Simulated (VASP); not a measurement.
# K₂Te: electron bands by LDA, PBE and r²SCAN

K₂Te, cubic, space group Fm3̄m (No. 225), with a = 8.233 Å. The same cell and path were run with LDA, PBE and r²SCAN in VASP. Each set has its zero at its own valence-band top.

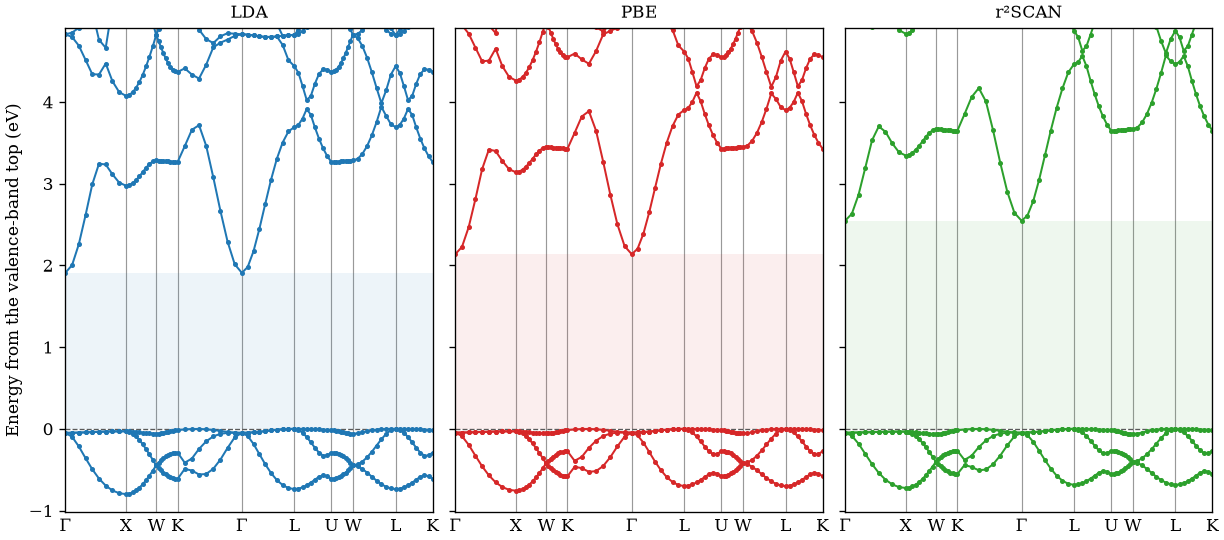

| functional | gap on the path (eV) | smallest vertical gap (eV) | valence top | conduction bottom |
| --- | --- | --- | --- | --- |
| LDA | 1.91 | 1.96 | L | Γ |
| PBE | 2.14 | 2.18 | L | Γ |
| r²SCAN | 2.55 | 2.59 | L | Γ |

r²SCAN gives the widest gap on this path, 2.55 eV, and LDA the narrowest, 1.91 eV: 0.64 eV apart. Both band edges stay at the same points. Spin–orbit coupling is left out; with Te in the crystal it would split and shift some of these bands, gaps included.

Values given without a source come from calculations.

What the underlying runs cost (VASP, SCF and bands, K2Te, 3 atoms, k-mesh 6×6×6, cutoff 350 eV), all on 4 MPI ranks of Intel Xeon 6975P-C (Granite Rapids), shared host:

| level | wall time |
| --- | --- |
| LDA | 20 s |
| PBE | 21 s |
| r2SCAN | 62 s |
